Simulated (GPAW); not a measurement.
# Bands of SnO₂ along high-symmetry lines

SnO₂ (space group Pnnm, No. 58), with a = 4.788 Å, b = 4.867 Å and c = 3.241 Å. The plot shows bands calculated in GPAW with the LDA functional (a plane-wave cutoff of 600 eV). Dots are the computed points. Zero is the top of the valence band.

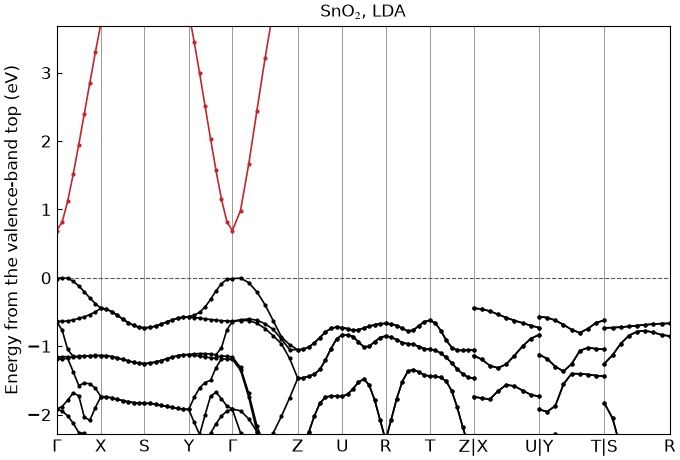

Along this path the valence-band top lies between Γ and X (about 13 % of the way from Γ) and the conduction-band bottom at Γ. That makes an indirect gap of 0.69 eV. Vertical transitions start at 0.70 eV, at Γ. Another maximum, between Γ and Z (about 13 % of the way from Γ), lies only 6 meV lower. Spin–orbit coupling is left out; with Sn in the crystal it would split and shift some of these bands, gaps included. SnO₂ normally takes another structure (P4₂/mnm).

| point | highest filled (eV) | lowest empty (eV) | difference (eV) |
| --- | --- | --- | --- |
| Γ | −0.01 | 0.69 | 0.70 |
| X | −0.45 | 3.72 | 4.16 |
| S | −0.73 | 4.19 | 4.92 |
| Y | −0.57 | 3.88 | 4.45 |
| Z | −1.05 | 5.45 | 6.51 |
| U | −0.73 | 5.75 | 6.48 |
| R | −0.67 | 4.24 | 4.90 |
| T | −0.62 | 5.65 | 6.27 |

Some of these levels lie outside the frame of the plot.

Measured cost of this study's runs, whether or not they are used above (GPAW, LDA, SnO2, 6 atoms, cutoff 600 eV), all on 4 MPI ranks of Arm Neoverse V2, shared host:

| run | k-mesh | wall time |
| --- | --- | --- |
| SCF | 6×6×8 | 41 s |
| bands | – | 46 s |

Each time is that of one step. Some steps read the files of earlier runs, which need not all be listed here.
